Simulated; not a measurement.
# GeH− (singlet): wave-function methods side by side at distance Ge1–H2 = 1.466 Å, aug-cc-pVTZ, part 2 of 2

Gaussian basis; aug-cc-pVTZ, core rule «outside noble gas», up to 14 orbitals frozen. The steps go on from the part before.

### 11 CASSCF and MRCISD+Q, 6 electrons in 5 orbitals

in.yaml reads:

```yaml
crystal:
  periodic: [false, false, false]
  atoms:
    - {symbol: Ge, position_ang: [0.000000, 0.000000, 0.000000]}
    - {symbol: H, position_ang: [0.000000, 0.000000, 1.466000]}
basis:
  gaussian: {orbitals: aug-cc-pVTZ}
total_charge: -1
correlation: {method: fic_mrcisd_q, electrons: outside_noble_gas, active_space: {window: {electrons: 6, orbitals: 5}, shells: [{species: Ge, l: s, shell: 4}, {species: Ge, l: p, shell: 4}, {species: H, l: s, shell: 1}]}}
```

Command:

```sh
$ dft run in.yaml --threads 5 --pin off --events-out ev --progress --plain --max-ram 130560MiB --backend cuda --devices 0, --max-vram 75GiB
```

What it wrote (excerpt; [...] marks lines left out):

```text
Functional definition: HF
  name "HF"
  cite "Fock, Z. Phys. 61, 126 (1930) doi:10.1007/BF01340294"
  parent pbe
[...]
862 factors; integrals over basis functions are off by at most 2.3e-7 eV
[...]
mean field -56488.35525208 eV, -2075.9087663314 hartree, gradient 2.8e-6 eV, S^2 0.000000; 6 other end points of the search recorded, 0 dependent functions left out; unrestricted orbitals would lower it
reference -56488.35525208 eV, -2075.9087663314 hartree; 17, 17 occupied and 65, 65 virtual orbitals, 862 factors
state -56489.13784965 eV, -2075.9375262618 hartree
contracted CI cycle   1: correlation 0.00000000 eV, 0.0000000000 hartree, residual 1.22e1 eV
contracted CI cycle   2: correlation -2.70378052 eV, -0.0993621014 hartree, residual 2.71e0 eV
contracted CI cycle   3: correlation -2.84197688 eV, -0.1044407240 hartree, residual 7.59e-1 eV
contracted CI cycle   4: correlation -2.85256585 eV, -0.1048298613 hartree, residual 2.65e-1 eV
contracted CI cycle   5: correlation -2.85375520 eV, -0.1048735692 hartree, residual 8.59e-2 eV
contracted CI cycle   6: correlation -2.85390415 eV, -0.1048790429 hartree, residual 2.97e-2 eV
contracted CI cycle   7: correlation -2.85392230 eV, -0.1048797100 hartree, residual 1.13e-2 eV
contracted CI cycle   8: correlation -2.85392488 eV, -0.1048798050 hartree, residual 4.30e-3 eV
contracted CI cycle   9: correlation -2.85392522 eV, -0.1048798174 hartree, residual 1.64e-3 eV
contracted CI cycle  10: correlation -2.85392527 eV, -0.1048798191 hartree, residual 6.03e-4 eV
state -56489.13784965 eV, -2075.9375262618 hartree; corrected -56492.22787302 eV, -2076.0510825262 hartree
Total energy: -56492.22787302 eV, -2076.0510825262 hartree
Checks for a lower state left out: starts, orbital_swaps
```

Wall time 1.8 s (1 × H100 with 5 threads of AMD EPYC 7R13, shared host); peak host memory 0.79 GiB.

From the report: 28 determinants; active occupations 2.00, 1.98, 1.00, 1.00, 0.02.

### 12 CASSCF and NEVPT2, 6 electrons in 5 orbitals

in.yaml reads:

```yaml
crystal:
  periodic: [false, false, false]
  atoms:
    - {symbol: Ge, position_ang: [0.000000, 0.000000, 0.000000]}
    - {symbol: H, position_ang: [0.000000, 0.000000, 1.466000]}
basis:
  gaussian: {orbitals: aug-cc-pVTZ}
total_charge: -1
correlation: {method: sc_nevpt2, electrons: outside_noble_gas, active_space: {window: {electrons: 6, orbitals: 5}, shells: [{species: Ge, l: s, shell: 4}, {species: Ge, l: p, shell: 4}, {species: H, l: s, shell: 1}]}}
```

Command:

```sh
$ dft run in.yaml --threads 1 --pin off --events-out ev --progress --plain --max-ram 3956MiB --backend cpu
```

What it wrote (excerpt; [...] marks lines left out):

```text
Functional definition: HF
  name "HF"
  cite "Fock, Z. Phys. 61, 126 (1930) doi:10.1007/BF01340294"
  parent pbe
[...]
862 factors; integrals over basis functions are off by at most 2.3e-7 eV
[...]
mean field -56488.35525208 eV, -2075.9087663314 hartree, gradient 2.8e-6 eV, S^2 0.000000; 6 other end points of the search recorded, 0 dependent functions left out; unrestricted orbitals would lower it
reference -56488.35525208 eV, -2075.9087663314 hartree; 17, 17 occupied and 65, 65 virtual orbitals, 862 factors
state -56489.13784965 eV, -2075.9375262618 hartree
state -56489.13784965 eV, -2075.9375262618 hartree; corrected -56491.38172199 eV, -2076.0199870492 hartree
Total energy: -56491.38172199 eV, -2076.0199870492 hartree
Checks for a lower state left out: starts, orbital_swaps
```

It took 5.5 s on 1 thread of AMD EPYC 7R13, shared host.

From the report: 28 determinants; active occupations 2.00, 1.98, 1.00, 1.00, 0.02.

### 13 Full CI

in.yaml reads:

```yaml
crystal:
  periodic: [false, false, false]
  atoms:
    - {symbol: Ge, position_ang: [0.000000, 0.000000, 0.000000]}
    - {symbol: H, position_ang: [0.000000, 0.000000, 1.466000]}
basis:
  gaussian: {orbitals: aug-cc-pVTZ}
total_charge: -1
correlation: {method: fci, electrons: outside_noble_gas}
```

Command:

```sh
$ dft run in.yaml --threads 5 --pin off --events-out ev --progress --plain --max-ram 130560MiB --backend cuda --devices 0, --max-vram 75GiB
```

What it wrote:

```text
Functional definition: HF
  name "HF"
  cite "Fock, Z. Phys. 61, 126 (1930) doi:10.1007/BF01340294"
  parent pbe
  exchange = exact_x
  correlation = 0
862 factors; integrals over basis functions are off by at most 2.3e-7 eV
mean field evaluation 1: about -56486.9003 eV, gradient 1.6e1 eV
mean field evaluation 2: about -56486.9008 eV, gradient 1.6e1 eV
mean field evaluation 4: about -56488.3296 eV, gradient 1.8e0 eV
mean field evaluation 8: about -56488.3550 eV, gradient 1.2e-1 eV
mean field evaluation 16: about -56474.5467 eV, gradient 2.2e1 eV
mean field evaluation 32: about -56488.3613 eV, gradient 4.7e-1 eV
mean field evaluation 64: about -56487.0256 eV, gradient 1.6e1 eV
mean field -56488.35525208 eV, -2075.9087663314 hartree, gradient 2.8e-6 eV, S^2 0.000000; 6 other end points of the search recorded, 0 dependent functions left out; unrestricted orbitals would lower it
14 core orbitals not correlated: weight in the atoms' cores, before any rotation towards them, 1.000 or more for the frozen orbitals, at most 0.000 for the correlated occupied ones
reference -56488.35525208 eV, -2075.9087663314 hartree; 3, 3 occupied and 65, 65 virtual orbitals, 862 factors
```

It took 32 min on 1 × H100 with 5 threads of AMD EPYC 7R13, shared host.

The run was cut at its time limit; it gives no energy for the table.

### 14 How many determinants matter

Natural occupations of the CASSCF valence state about the gap (report; correlated orbitals 1 to 5): 2.000, 1.980, 1.000, 1.000, 0.020. The count of effectively unpaired electrons, Σ n²(2 − n)², is 2.00; a single determinant of this spin has 0.

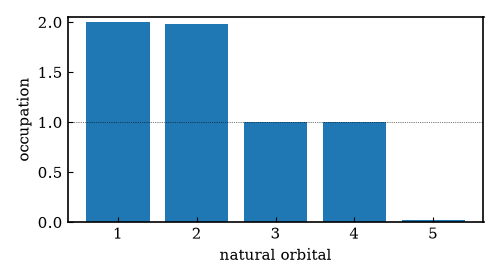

Natural occupations of the CASSCF valence state.

### 15 The ladder

No level here is safe as a reference; RCCSDT(Q) serves as a yardstick only. Rows without a time come out of other runs: HF, MP2 and CCSD of CCSD(T), CCSDT of CCSDT(Q), CASSCF and MRCISD of the multireference runs. The times of RCCSD(T), UCCSD(T) include forces.

Differences are taken before rounding.

```tsv
method	energy from the lowest RHF (kcal/mol)	from RCCSDT(Q) (kcal/mol)	time
RHF	0.00	+89.77	
UHF	-22.74	+67.03	
RMP2	-67.05	+22.71	
UMP2	-80.20	+9.57	
RCCSD	-81.62	+8.14	
UCCSD	-94.03	-4.26	
RCCSD(T)	-85.54	+4.23	7 s
UCCSD(T)	-97.49	-7.72	39 s
BCCD(T)	-85.53	+4.23	6 s
RCCSDT	-88.66	+1.10	
UCCSDT	-101.55	-11.79	
RCCSDT(Q)	-89.77	0	24 s
UCCSDT(Q)	-102.86	-13.09	5 s (GPU)
RCCSDTQ	-89.50	+0.26	13 s (GPU)
CASSCF pair	-9.66	+80.10	
NEVPT2 pair	-75.06	+14.71	2 s (GPU)
MRCISD pair	-82.76	+7.01	
MRCISD+Q pair	-89.25	+0.52	2.8 s (GPU)
CASSCF valence	-18.05	+71.72	
NEVPT2 valence	-69.79	+19.97	5.5 s
MRCISD valence	-83.86	+5.91	
MRCISD+Q valence	-89.31	+0.46	1.8 s (GPU)
```

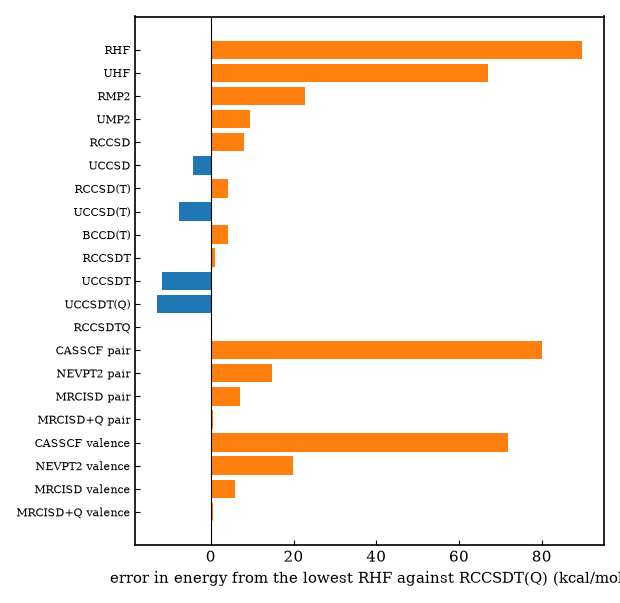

Deviations from RCCSDT(Q), method by method.

Some runs used a GPU and others CPU threads alone; cost is compared among the GPU runs only.

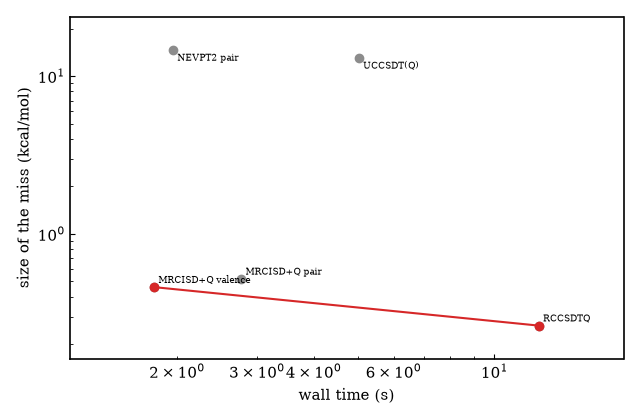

Accuracy for the time spent; red marks the levels that beat every quicker one drawn. Times are from a shared host.

The program flags UCCSD(T), UCCSDT(Q), RCCSDTQ as in doubt (see the logs), so those rows may rest on another solution; read them beside their warnings.

### 16 Summary of results

The summary covers parts 1 to 2.

| quantity | value |
| --- | --- |
| RCCSDT(Q) below the RHF energy | -3.8926 eV |
| RMP2 from RCCSDT(Q) | +22.71 kcal/mol |
| UMP2 from RCCSDT(Q) | +9.57 kcal/mol |
| RCCSD from RCCSDT(Q) | +8.14 kcal/mol |
| RCCSD(T) from RCCSDT(Q) | +4.23 kcal/mol |
| UCCSD(T) from RCCSDT(Q) | -7.72 kcal/mol |
| UCCSDT(Q) from RCCSDT(Q) | -13.09 kcal/mol |
| NEVPT2 pair from RCCSDT(Q) | +14.71 kcal/mol |
| MRCISD+Q pair from RCCSDT(Q) | +0.52 kcal/mol |
| NEVPT2 valence from RCCSDT(Q) | +19.97 kcal/mol |
| T1 diagnostic | 0.016 |
| effectively unpaired electrons | 2.00 |

RCCSD(T) lands +4.23 kcal/mol from the yardstick (4.7 % of the correlation energy). CCSD(T) misses by +4.23 kcal/mol on the restricted determinant and by -7.72 kcal/mol on the unrestricted one; the two need not hold the same state or core. With 2.0 effectively unpaired electrons against 0 the state is strongly multireference. Warnings: restricted reference is unstable; spin contamination.
